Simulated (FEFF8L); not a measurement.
# MnF₂: extended fine structure at the Mn K edge at several temperatures

MnF₂, tetragonal, space group P4₂/mnm (No. 136); a = 4.874 Å and c = 3.311 Å. The EXAFS of the Mn atoms was computed with FEFF from the structure: scattering paths within 5 Å, amplitude factor 0.9. Left: the oscillations, weighted by k². Right: the size of their Fourier transform over k from 3 to 14.5 1/Å. The nearest neighbours are six F at 2.10 to 2.13 Å, two Mn at 3.31 Å, four F at 3.70 Å and eight Mn at 3.82 Å.

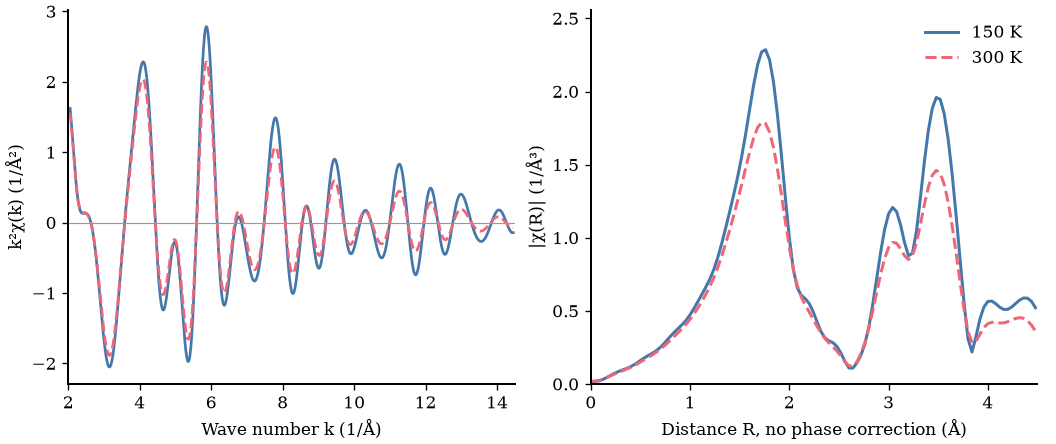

From 150 to 300 K the oscillations between 8 and 12 1/Å shrink to 64 % of their size, and the transform's peak at 1.75 Å, the highest at 150 K, to 78 %. The thermal motion of the atoms smears the distances, which damps the signal more the larger k is. Its size comes from a correlated Debye model with an assumed Debye temperature of 490 K, not from measured or computed vibrations. As all pairs share one Debye temperature, stiff bonds come out too soft and soft ones too stiff. One structure serves for all temperatures, so expansion and phase changes aren't included.

Run times and hardware (FEFF8L, MnF2, core hole full), all on 1 thread of Arm Neoverse N1, shared host:

| run | wall time |
| --- | --- |
| EXAFS paths | 34 s |
| EXAFS from stored paths | 0.09 s |

Each time is that of one step. Some steps read the files of earlier runs, which need not all be listed here.
